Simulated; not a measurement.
# Vibrational spectrum of crystalline Mo

Mo, cubic, space group Im3̄m (No. 229), a = 3.111 Å. Frequencies computed with LDA by linear response on a 4 × 4 × 4 mesh of wavevectors, at the computed lattice constants. The density of states beside it is slightly smoothed.

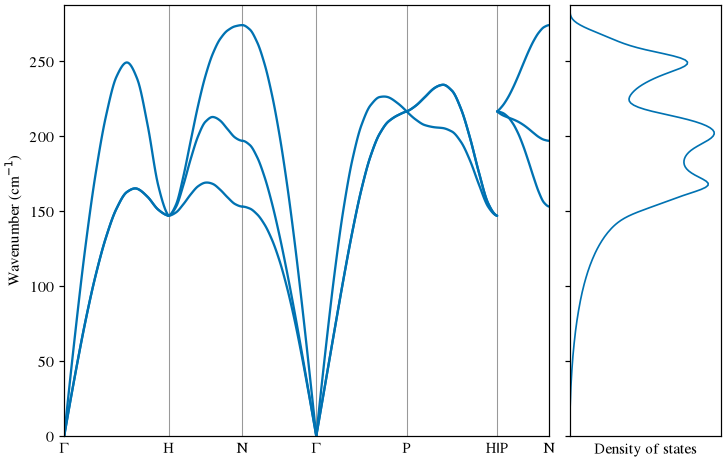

**What do the slopes of the acoustic branches at Γ tell?** The slopes of the acoustic branches next to Γ give speeds of sound towards H of 3.7 km/s for the two transverse waves and 6.1 km/s for the longitudinal one.

**What is the highest frequency on the path, in cm⁻¹ and in meV?** 274 cm⁻¹, which is 34.0 meV.

**How many atoms does the primitive cell hold, judging by the number of branches?** One: there are 3 branches, three for each atom.

**Which of the acoustic branches coincide along a line from Γ?** Along Γ–H, for example, the two lowest branches coincide: they are the transverse acoustic pair, which reaches 147 cm⁻¹ at H.

Run time: 4.1 min on 4 threads of AMD EPYC 7B13 (Zen 3), shared host (DFPT phonons, LDA, Mo, 1 atom, k-mesh 24×24×24, cutoff 420 eV, q-mesh 4×4×4).
